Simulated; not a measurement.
# Which transitions make the dielectric constant of WS₂?

Tungstenite (WS₂) in the hexagonal space group P6₃/mmc, with a = 3.153 Å and c = 12.323 Å. The program computed the response with PBE, from independent transitions between the bands, on a mesh of 12 × 12 × 3 k-points with the bands interpolated in between, with Gaussian lines of 0.17 eV full width. The field points along the optic axis.

By the Kramers–Kronig relation, ε₂ at all energies fixes ε₁ at zero, which with the ions held still is ε∞.

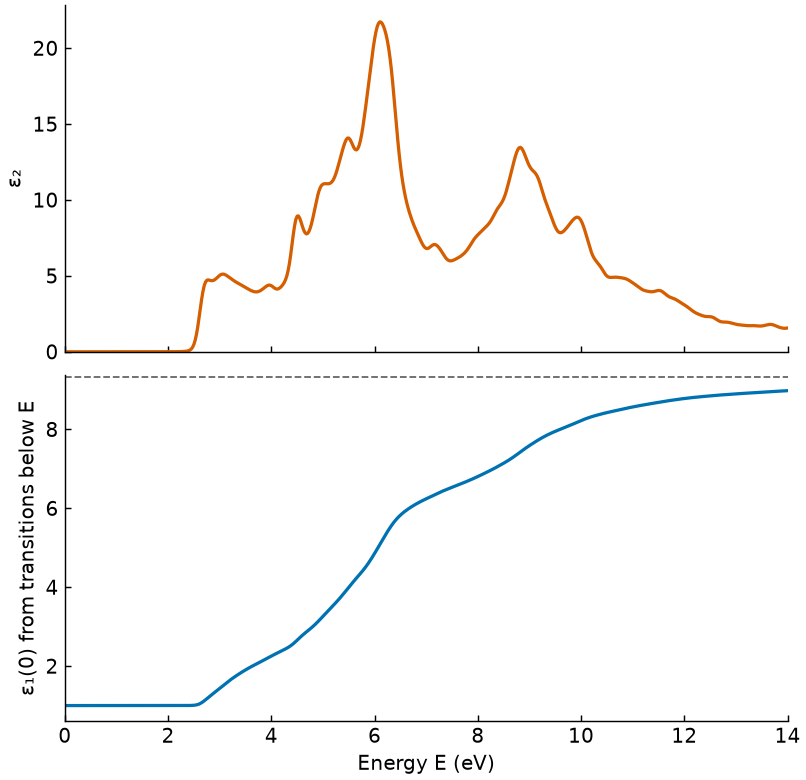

The lower curve adds up the transitions by ε₁(0) = 1 + (2/π) ∫ ε₂(E)/E dE, from zero to the energy on the axis. The dashed line marks where the run's own curve of ε₁ starts, 9.33. Half of what exceeds 1 is reached at 6.1 eV; transitions above 8 eV add 2.52. The integral ends at 8.98, so a small part comes from transitions beyond the plot. Weighted with E instead of 1/E, the same integral counts electrons: up to 14 eV it comes to 14.8 electrons for each WS₂.

Without local fields ε∞ as a rule comes out larger than with them. PBE as a rule gives too small a gap, while the missing spin–orbit coupling, sizeable for W, as a rule widens it.

Cost of the run (SCF, optical response and bands, PBE, WS2, 6 atoms, k-mesh 8×8×2, cutoff 420 eV, dense mesh 12×12×3): 34 s of wall time on 4 threads of Intel Xeon Platinum 8124M at 3.00GHz (Skylake/Cascade Lake), shared host.
